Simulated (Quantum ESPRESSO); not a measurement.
# Monolayer T-MgBr2: surface electronic structure, part 5 of 7

How far below the vacuum do the levels of monolayer T-MgBr2 lie, and where along the normal do they sit?

Quantum ESPRESSO 7.5; DFT, PBEsol, plane waves, ultrasoft GBRV pseudopotentials, scalar-relativistic.

So far. Step 2 (The crystal that the slab is cut from): At this level the gap is 4.12 eV on the k-mesh of the self-consistent run, which can miss the band edges.

**6. Projected DOS and spectra (continued)**

The intensity has structure finer than the step of the table below, so its rows give means over 2 eV, whole bins alone (the curve runs from -15.5 to 1.47 eV). Peaks (eV: height): Br K-beta valence -1.0: 100.0; Br K-beta valence, E along x -1.0: 97.9; Br K-beta valence, E along y -1.0: 97.9; Br K-beta valence, E along z -0.8: 105; Br L3-N1 -13.1: 100.0.

Shapes are the site's partial DOS without matrix elements, which overweights lines from ligand s bands. The intensity by emission energy less the core level's binding energy, zero at the valence-band maximum; means over each step; values in % of the unpolarised maximum:

```
emission energy less the core level's binding energy (eV)  Br K-beta valence  Br K-beta valence, E along x  Br K-beta valence, E along y  Br K-beta valence, E along z  Br L3-N1  Mg L2,3
                                                      -14               1.64                          1.59                          1.59                          1.72      58.9     11.3
                                                      -12               2.24                          2.21                          2.21                          2.29      47.7     3.21
                                                      -10               3.29                          3.31                          3.31                          3.25      8.39    0.367
                                                       -8               5.69                          5.77                          5.77                          5.53      3.13    0.209
                                                       -6               12.5                          12.8                          12.8                          11.9      1.73    0.341
                                                       -4               38.8                          39.9                          39.9                          36.5      2.22     24.3
                                                       -2               84.5                          85.0                          85.0                          83.6      2.09     14.8
                                                        0               73.2                          71.0                          71.0                          77.8     0.764    0.994
```

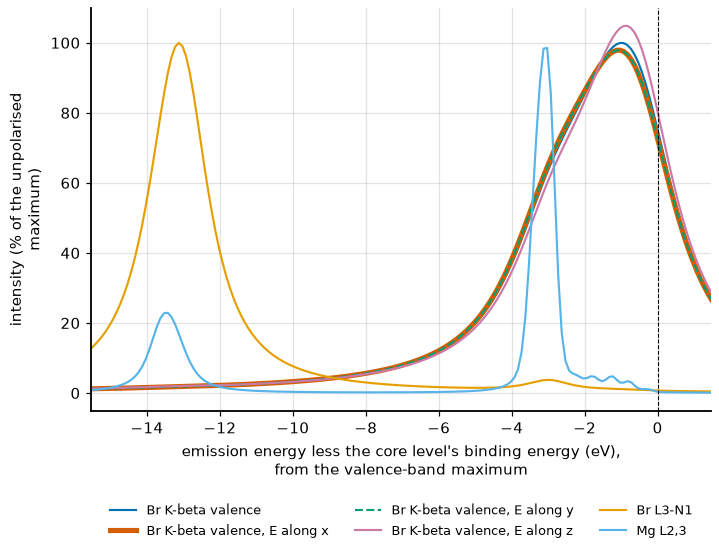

Intensity against emission energy less the core level's binding energy.

Shapes are the site's partial DOS without matrix elements, which overweights lines from ligand s bands. Emission peaks, by row:

```
                        line  energy (eV)  height (%)
           Br K-beta valence       -1.002         100
Br K-beta valence, E along x       -1.052       97.93
Br K-beta valence, E along y       -1.052       97.93
Br K-beta valence, E along z      -0.8521       104.9
                    Br L3-N1        -13.1         100
                     Mg L2,3       -13.45       23.04
                     Mg L2,3       -3.052         100
```

The broadened DOS, unweighted empty DOS has structure finer than the step of the table below, so its rows give means over 0.5 eV, whole bins alone (the curve runs from -0.927 to 8.17 eV). Peaks (eV: height): 7.47: 3.74.

Table of broadened DOS, unweighted empty DOS by E, zero at the valence-band maximum; means over each step:

```
E (eV)  broadened DOS, unweighted empty DOS (states/eV/cell)
   4.0                                                1.3e-4
   4.5                                                0.0157
   5.0                                                 0.175
   5.5                                                 0.783
   6.0                                                  1.73
   6.5                                                  2.17
   7.0                                                  2.74
   7.5                                                  3.57
```

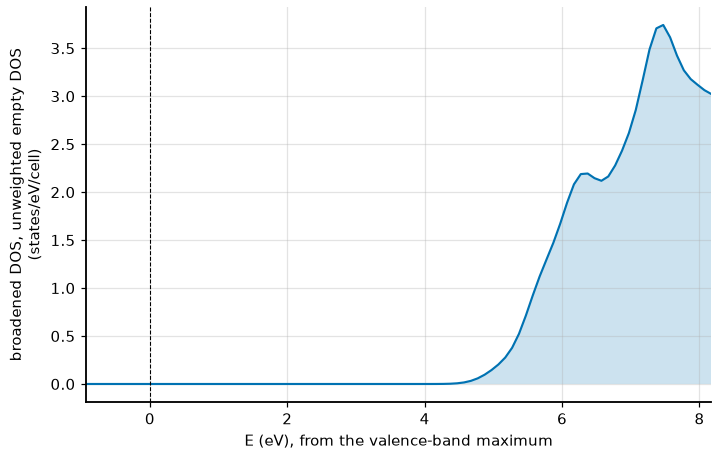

Broadened DOS, unweighted empty DOS against E.

Recipe: projected DOS times atomic cross section and asymmetry factor (linear light, 10° from the polarisation), occupied states only, a Lorentzian width of 0.1 eV growing by 0.05 eV per eV of binding energy, and a resolution of 0.3 eV. Each atom is damped by exp[−depth/(λ cos θ)], θ = 0° from the normal, λ from the universal curve. Curves are cut 10 eV under the photon energy, above any shell that the free atom's threshold puts out of reach, or at the lower edge of the window: 11.2 eV at 21.2 eV, 15.6 eV at 60 eV, 15.6 eV at 1486.7 eV and 15.6 eV at 9251.7 eV. A star in tables and legends marks shells that hold the states left over by the projection (1.2 % of the filled ones), a stand-in for orbitals that the files don't project on. Matrix elements of the solid and inelastic losses aren't modelled, nor non-dipole terms, which matter above 3 keV.

Share of each shell in the spectrum's area (%), by photon energy:

```
shell  21.2 eV  60 eV  1486.7 eV  9251.7 eV
Br 4s      0.0   54.1       35.8       68.7
Br 4p     99.8   40.2       63.4       30.8
Mg 3s      0.2    4.9        0.8        0.5
```

**7. Bands by layer**

The bands are solved at chosen points on the fixed potential, and their plane-wave coefficients give each state's share by layer.

Input file bands.in:

```
&control
  calculation = 'bands'
  prefix = 'pes'
  outdir = './tmp'
  pseudo_dir = './pp'
  verbosity = 'high'
/
&system
  ibrav = 0
  nat = 3
  ntyp = 2
  ecutwfc = 40.0
  ecutrho = 200.0
  occupations = 'smearing'
  nbnd = 20
  smearing = 'fd'
  degauss = 0.00147
/
&electrons
  conv_thr = 3e-09
  mixing_beta = 0.3
  electron_maxstep = 120
  mixing_mode = 'local-TF'
  diago_full_acc = .true.
/
ATOMIC_SPECIES
Br 79.9040 br_pbesol_v1.4.uspp.F.UPF
Mg 24.3050 mg_pbesol_v1.4.uspp.F.UPF
CELL_PARAMETERS angstrom
 3.781173420 0.000000000 0.000000000
 -1.890586710 3.274592240 0.000000000
 0.000000000 0.000000000 18.130000000
ATOMIC_POSITIONS crystal
Br 0.333333330 0.666666670 0.583238250
Mg 0.000000000 0.000000000 0.500000000
Br 0.666666670 0.333333330 0.416761750
K_POINTS crystal
48
 0.33333333 0.33333333 0.00000000 1
 0.31666667 0.31666667 0.00000000 1
 0.30000000 0.30000000 0.00000000 1
 0.28333333 0.28333333 0.00000000 1
 0.26666667 0.26666667 0.00000000 1
 0.25000000 0.25000000 0.00000000 1
 ! [... 40 more points ...]
 0.36666667 0.26666667 0.00000000 1
 0.35000000 0.30000000 0.00000000 1
```

Command:

```bash
$ OMP_NUM_THREADS=1 mpirun -n 8 pw.x -nk 8 -in bands.in > bands.out
```

The program printed:

```text
[banner, memory and clock lines left out]
Program PWSCF v.7.5 starts

          URL

     Atomic positions and unit cell read from directory:
     ./tmp/pes.save/

     Message from routine setup:
     using ibrav=0 with symmetry is DISCOURAGED, use correct ibrav instead

     G-vector sticks info

     bravais-lattice index     =            0
     lattice parameter (alat)  =       7.1454  a.u.
     unit-cell volume          =    1514.8800 (a.u.)^3
     number of atoms/cell      =            3
     number of atomic types    =            2
     number of electrons       =        24.00
     number of Kohn-Sham states=           20
     kinetic-energy cutoff     =      40.0000  Ry
     charge density cutoff     =     200.0000  Ry
     Exchange-correlation= SLA  PW   PSX  PSC
                           (   1   4  10   8   0   0   0)

     celldm(1)=   7.145382  celldm(2)=   0.000000  celldm(3)=   0.000000
     celldm(4)=   0.000000  celldm(5)=   0.000000  celldm(6)=   0.000000

     crystal axes: (cart. coord. in units of alat)
               a(1) = (   1.000000   0.000000   0.000000 )
               a(2) = (  -0.500000   0.866025   0.000000 )
               a(3) = (   0.000000   0.000000   4.794808 )

     reciprocal axes: (cart. coord. in units 2 pi/alat)
               b(1) = (  1.000000  0.577350 -0.000000 )
               b(2) = (  0.000000  1.154701  0.000000 )
               b(3) = (  0.000000 -0.000000  0.208559 )

     PseudoPot. # 1 for Br read from file:
     ./pp/br_pbesol_v1.4.uspp.F.UPF
     Pseudo is Ultrasoft + core correction, Zval =  7.0
     Generated by new atomic code, or converted to UPF format
     Using radial grid of  879 points,  6 beta functions with:
                l(1) =   0
                l(2) =   0
                l(3) =   1
                l(4) =   1
                l(5) =   2
                l(6) =   2
     Q(r) pseudized with  8 coefficients,  rinner =    1.200   1.200   1.200
                                                       1.200   1.200

     PseudoPot. # 2 for Mg read from file:
     ./pp/mg_pbesol_v1.4.uspp.F.UPF
     Pseudo is Ultrasoft, Zval = 10.0
     Generated by new atomic code, or converted to UPF format
     Using radial grid of  821 points,  7 beta functions with:
                l(1) =   0
                l(2) =   0
                l(3) =   0
                l(4) =   1
                l(5) =   1
                l(6) =   2
                l(7) =   2
     Q(r) pseudized with  8 coefficients,  rinner =    1.200   1.200   1.200
                                                       1.200   1.200

     atomic species   valence    mass     pseudopotential
     Br                7.00    79.90400     Br( 1.00)
     Mg               10.00    24.30500     Mg( 1.00)

     12 Sym. Ops., with inversion, found

                                    s                        frac. trans.

      isym =  1     identity

 cryst.   s( 1) = (     1          0          0      )
                  (     0          1          0      )
                  (     0          0          1      )

 cart.    s( 1) = (  1.0000000 -0.0000000  0.0000000 )
                  (  0.0000000  1.0000000  0.0000000 )
                  (  0.0000000  0.0000000  1.0000000 )

      isym =  2     180 deg rotation - cart. axis [1,0,0]

 cryst.   s( 2) = (     1          0          0      )
                  (    -1         -1          0      )
                  (     0          0         -1      )

 cart.    s( 2) = (  1.0000000  0.0000000  0.0000000 )
                  (  0.0000000 -1.0000000  0.0000000 )
                  (  0.0000000  0.0000000 -1.0000000 )

      isym =  3     120 deg rotation - cryst. axis [0,0,1]

 cryst.   s( 3) = (     0          1          0      )
                  (    -1         -1          0      )
                  (     0          0          1      )

 cart.    s( 3) = ( -0.5000000 -0.8660254  0.0000000 )
                  (  0.8660254 -0.5000000  0.0000000 )
                  (  0.0000000  0.0000000  1.0000000 )

      isym =  4     120 deg rotation - cryst. axis [0,0,-1]

 cryst.   s( 4) = (    -1         -1          0      )
                  (     1          0          0      )
                  (     0          0          1      )

 cart.    s( 4) = ( -0.5000000  0.8660254  0.0000000 )
                  ( -0.8660254 -0.5000000  0.0000000 )
                  (  0.0000000  0.0000000  1.0000000 )

      isym =  5     180 deg rotation - cryst. axis [0,1,0]

 cryst.   s( 5) = (    -1         -1          0      )
[...]
cart.    s( 5) = ( -0.5000000 -0.8660254  0.0000000 )
[...]
isym =  6     180 deg rotation - cryst. axis [1,1,0]

 cryst.   s( 6) = (     0          1          0      )
[...]
cart.    s( 6) = ( -0.5000000  0.8660254  0.0000000 )
[...]
isym =  7     inversion

 cryst.   s( 7) = (    -1          0          0      )
[...]
cart.    s( 7) = ( -1.0000000  0.0000000  0.0000000 )
[...]
isym =  8     inv. 180 deg rotation - cart. axis [1,0,0]

 cryst.   s( 8) = (    -1          0          0      )
[...]
cart.    s( 8) = ( -1.0000000 -0.0000000  0.0000000 )
[...]
isym =  9     inv. 120 deg rotation - cryst. axis [0,0,1]

 cryst.   s( 9) = (     0         -1          0      )
[...]
cart.    s( 9) = (  0.5000000  0.8660254  0.0000000 )
[...]
isym = 10     inv. 120 deg rotation - cryst. axis [0,0,-1]

 cryst.   s(10) = (     1          1          0      )
[...]
cart.    s(10) = (  0.5000000 -0.8660254  0.0000000 )
[...]
isym = 11     inv. 180 deg rotation - cryst. axis [0,1,0]

 cryst.   s(11) = (     1          1          0      )
                  (     0         -1          0      )
                  (     0          0          1      )

 cart.    s(11) = (  0.5000000  0.8660254  0.0000000 )
                  (  0.8660254 -0.5000000  0.0000000 )
                  (  0.0000000  0.0000000  1.0000000 )

      isym = 12     inv. 180 deg rotation - cryst. axis [1,1,0]

 cryst.   s(12) = (     0         -1          0      )
                  (    -1          0          0      )
                  (     0          0          1      )

 cart.    s(12) = (  0.5000000 -0.8660254  0.0000000 )
                  ( -0.8660254 -0.5000000  0.0000000 )
                  (  0.0000000  0.0000000  1.0000000 )

   Cartesian axes

     site n.     atom                  positions (alat units)
         1        Br     tau(   1) = (  -0.0000000   0.5773503   2.7965153  )
[...]
k(    5) = (   0.2666667   0.4618802   0.0000000), wk =   0.0416667
        k(    6) = (   0.2500000   0.4330127   0.0000000), wk =   0.0416667
        k(    7) = (   0.2333333   0.4041452   0.0000000), wk =   0.0416667
        k(    8) = (   0.2166667   0.3752777   0.0000000), wk =   0.0416667
        k(    9) = (   0.2000000   0.3464102   0.0000000), wk =   0.0416667
        k(   10) = (   0.1833333   0.3175426   0.0000000), wk =   0.0416667
        k(   11) = (   0.1666667   0.2886751   0.0000000), wk =   0.0416667
        k(   12) = (   0.1500000   0.2598076   0.0000000), wk =   0.0416667
        k(   13) = (   0.1333333   0.2309401   0.0000000), wk =   0.0416667
        k(   14) = (   0.1166667   0.2020726   0.0000000), wk =   0.0416667
        k(   15) = (   0.1000000   0.1732051   0.0000000), wk =   0.0416667
        k(   16) = (   0.0833333   0.1443376   0.0000000), wk =   0.0416667
[...]
cryst. coord.
[...]
k(   41) = (   0.4666667   0.0666667   0.0000000), wk =   0.0416667
        k(   42) = (   0.4500000   0.1000000   0.0000000), wk =   0.0416667
        k(   43) = (   0.4333333   0.1333333   0.0000000), wk =   0.0416667
        k(   44) = (   0.4166667   0.1666667   0.0000000), wk =   0.0416667
        k(   45) = (   0.4000000   0.2000000   0.0000000), wk =   0.0416667
        k(   46) = (   0.3833333   0.2333333   0.0000000), wk =   0.0416667
        k(   47) = (   0.3666667   0.2666667   0.0000000), wk =   0.0416667
        k(   48) = (   0.3500000   0.3000000   0.0000000), wk =   0.0416667

     Dense  grid:    72245 G-vectors     FFT dimensions: (  36,  36, 160)

     Smooth grid:    51815 G-vectors     FFT dimensions: (  30,  30, 144)

     Dynamical RAM for                 wfc:       1.98 MB

     Dynamical RAM for     wfc (w. buffer):       1.98 MB

     Dynamical RAM for           str. fact:       2.20 MB

     Dynamical RAM for           local pot:       0.00 MB

     Dynamical RAM for          nlocal pot:       5.43 MB

     Dynamical RAM for                qrad:       3.03 MB

     Dynamical RAM for          rho,v,vnew:       8.05 MB

     Dynamical RAM for           G-vectors:       4.53 MB

     Dynamical RAM for          h,s,v(r/c):       0.07 MB

     Dynamical RAM for          <psi|beta>:       0.02 MB

     Dynamical RAM for                 psi:       3.95 MB

     Dynamical RAM for                hpsi:       3.95 MB

     Dynamical RAM for                spsi:       3.95 MB

     Dynamical RAM for      wfcinit/wfcrot:       3.96 MB

     Dynamical RAM for           addusdens:      29.49 MB

     The potential is recalculated from file :
     ./tmp/pes.save/charge-density

     negative rho (up, down):  7.984E-05 0.000E+00
     Starting wfcs are   13 randomized atomic wfcs +    7 random wfcs

     Band Structure Calculation
     Davidson diagonalization with overlap

     Computing kpt #:     1  of     6 on this pool

     Computing kpt #:     2  of     6 on this pool

     Computing kpt #:     3  of     6 on this pool

     Computing kpt #:     4  of     6 on this pool

     Computing kpt #:     5  of     6 on this pool
     c_bands:  1 eigenvalues not converged

     Computing kpt #:     6  of     6 on this pool
     c_bands:  1 eigenvalues not converged

     ethr =  1.25E-11,  avg # of iterations =102.8

     End of band structure calculation

          k = 0.3333 0.5774 0.0000 (  6525 PWs)   bands (ev):

   -77.6192 -44.5792 -44.5792 -44.5756 -16.8149 -16.8149  -6.8665  -6.3474
    -6.3474  -5.7227  -4.5797  -4.5797   2.5862   4.1892   4.1892   5.7784
     6.2104   6.2104   6.3313   6.6344

          k = 0.3167 0.5485 0.0000 (  6509 PWs)   bands (ev):

   -77.6192 -44.5794 -44.5791 -44.5756 -16.8326 -16.8016  -6.8869  -6.3621
    -6.3128  -5.6902  -4.6295  -4.5316   2.5828   4.1377   4.2302   5.7059
     6.1025   6.2060   6.3530   6.6526

          k = 0.3000 0.5196 0.0000 (  6501 PWs)   bands (ev):

   -77.6192 -44.5796 -44.5789 -44.5756 -16.8564 -16.7917  -6.9265  -6.3963
    -6.2262  -5.6058  -4.6842  -4.4822   2.5793   4.0579   4.2774   5.5780
     5.9343   6.1018   6.3541   6.6303

          k = 0.2833 0.4907 0.0000 (  6495 PWs)   bands (ev):

   -77.6192 -44.5796 -44.5787 -44.5756 -16.8866 -16.7860  -6.9593  -6.4278
    -6.1158  -5.4900  -4.7400  -4.4339   2.5831   3.9652   4.3114   5.4386
     5.7634   5.9465   6.2744   6.5465

          k = 0.2667 0.4619 0.0000 (  6491 PWs)   bands (ev):

   -77.6192 -44.5797 -44.5785 -44.5757 -16.9232 -16.7850  -6.9734  -6.4422
    -5.9985  -5.3564  -4.7915  -4.3886   2.5978   3.8720   4.3140   5.2819
     5.6031   5.8149   6.1045   6.3955

          k = 0.2500 0.4330 0.0000 (  6479 PWs)   bands (ev):

   -77.6192 -44.5797 -44.5783 -44.5757 -16.9658 -16.7890  -6.9653  -6.4322
    -5.8851  -5.2131  -4.8311  -4.3478   2.6235   3.7870   4.2713   5.1130
     5.4544   5.7184   5.8875   6.1929

          k = 0.2333 0.4041 0.0000 (  6473 PWs)   bands (ev):

   -77.6192 -44.5796 -44.5781 -44.5757 -17.0139 -16.7978  -6.9359  -6.3942
    -5.7841  -5.0653  -4.8498  -4.3125   2.6581   3.7151   4.1729   4.9671
     5.3088   5.5971   5.6580   5.9869

          k = 0.2167 0.3753 0.0000 (  6457 PWs)   bands (ev):

   -77.6192 -44.5795 -44.5779 -44.5758 -17.0664 -16.8115  -6.8898  -6.3268
    -5.7000  -4.9170  -4.8397  -4.2835   2.6975   3.6584   4.0198   4.8672
     5.1459   5.4277   5.4411   5.8157

          k = 0.2000 0.3464 0.0000 (  6455 PWs)   bands (ev):

[...]
4.9456   5.2543   5.2712   5.7033

          k = 0.1833 0.3175 0.0000 (  6451 PWs)   bands (ev):

[...]
4.7129   5.1004   5.1985   5.6536

          k = 0.1667 0.2887 0.0000 (  6443 PWs)   bands (ev):

[...]
4.5177   4.9815   5.2111   5.6541

          k = 0.1500 0.2598 0.0000 (  6453 PWs)   bands (ev):

[...]
4.3492   4.9066   5.2375   5.6874

          k = 0.1333 0.2309 0.0000 (  6465 PWs)   bands (ev):

[...]
4.2027   4.8836   5.2020   5.7364

          k = 0.1167 0.2021 0.0000 (  6479 PWs)   bands (ev):

[...]
4.1063   4.9125   5.1104   5.7854

          k = 0.1000 0.1732 0.0000 (  6475 PWs)   bands (ev):

[...]
4.0860   4.9831   5.0134   5.8022

          k = 0.0833 0.1443 0.0000 (  6463 PWs)   bands (ev):

[...]
4.1308   4.9448   5.0755   5.6659

[...]
k = 0.4667 0.3464 0.0000 (  6474 PWs)   bands (ev):

[...]
5.5139   6.2927   6.3684   6.7759

          k = 0.4500 0.3753 0.0000 (  6486 PWs)   bands (ev):

[...]
5.2869   6.3515   6.4126   6.8844

          k = 0.4333 0.4041 0.0000 (  6474 PWs)   bands (ev):

[...]
5.0685   6.4008   6.4673   6.9000

          k = 0.4167 0.4330 0.0000 (  6478 PWs)   bands (ev):

[...]
5.1116   6.4357   6.5182   6.8697

          k = 0.4000 0.4619 0.0000 (  6493 PWs)   bands (ev):

   -77.6192 -44.5799 -44.5784 -44.5757 -16.8852 -16.7918  -7.1097  -6.5641
    -5.8485  -5.3655  -4.6761  -4.4639   2.3822   3.8698   4.1167   4.8442
     5.3223   6.4426   6.5350   6.8475

          k = 0.3833 0.4907 0.0000 (  6499 PWs)   bands (ev):

   -77.6192 -44.5798 -44.5786 -44.5756 -16.8669 -16.7922  -7.0316  -6.4932
    -6.0314  -5.4842  -4.6791  -4.4789   2.4841   4.0389   4.1922   5.0168
     5.5798   6.4060   6.4958   6.8369

          k = 0.3667 0.5196 0.0000 (  6489 PWs)   bands (ev):

   -77.6192 -44.5796 -44.5788 -44.5756 -16.8485 -16.7955  -6.9539  -6.4242
    -6.1894  -5.6009  -4.6585  -4.5034   2.5479   4.1485   4.1798   5.3412
     5.8573   6.3253   6.4285   6.7860

          k = 0.3500 0.5485 0.0000 (  6503 PWs)   bands (ev):

   -77.6192 -44.5794 -44.5790 -44.5756 -16.8308 -16.8028  -6.8913  -6.3698
    -6.3034  -5.6892  -4.6233  -4.5372   2.5787   4.1706   4.1968   5.6519
     6.1023   6.2337   6.3680   6.6872

     XML data file, pseudopotentials, collected wavefunctions

                                        0.00s GPU  (     647 calls)
```

Wall time 26 s (8 MPI ranks of Arm Neoverse V2, shared host).

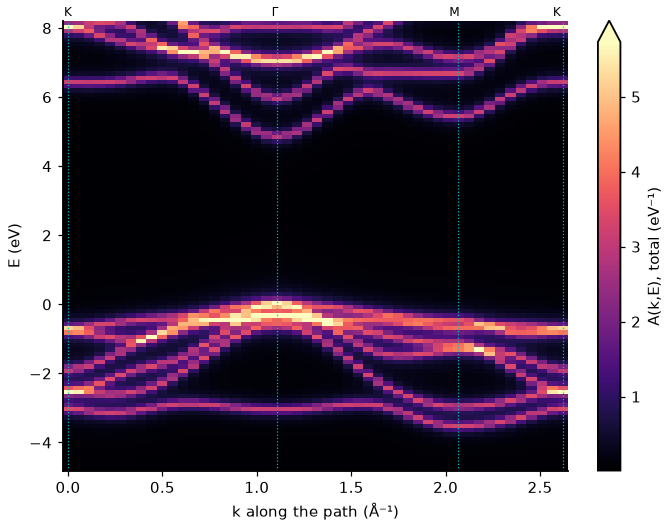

A(k,E), total over k along the path and E. Zero: valence-band maximum.

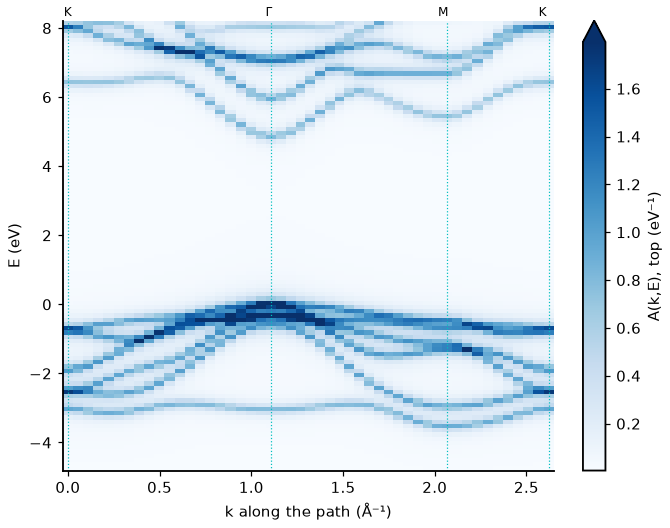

A(k,E), top over k along the path and E. Zero: valence-band maximum.

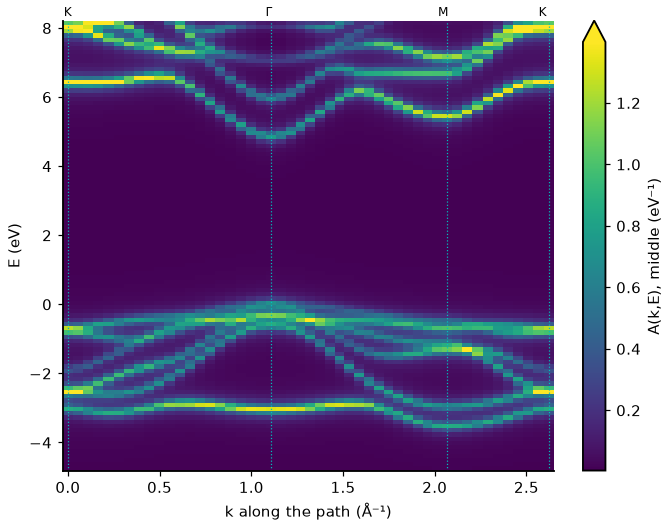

A(k,E), middle over k along the path and E. Zero: valence-band maximum.

(Part 5 of 7 ends here.)

[Logs are printed without paths, hosts, clocks, repeated set-up lines and the standing remarks that a program may print on its own settings, such as how far it seeks lower states.]

[Hosts, paths, dates, database ids (printed as entryN), source tags and the programs' standing remarks are cut or masked in the printed files.]

[Maps of the electrostatic potential energy from the unnamed code leave out the sawtooth potential of an applied field or a dipole correction, so their vacuum need not be flat; work functions include it.]
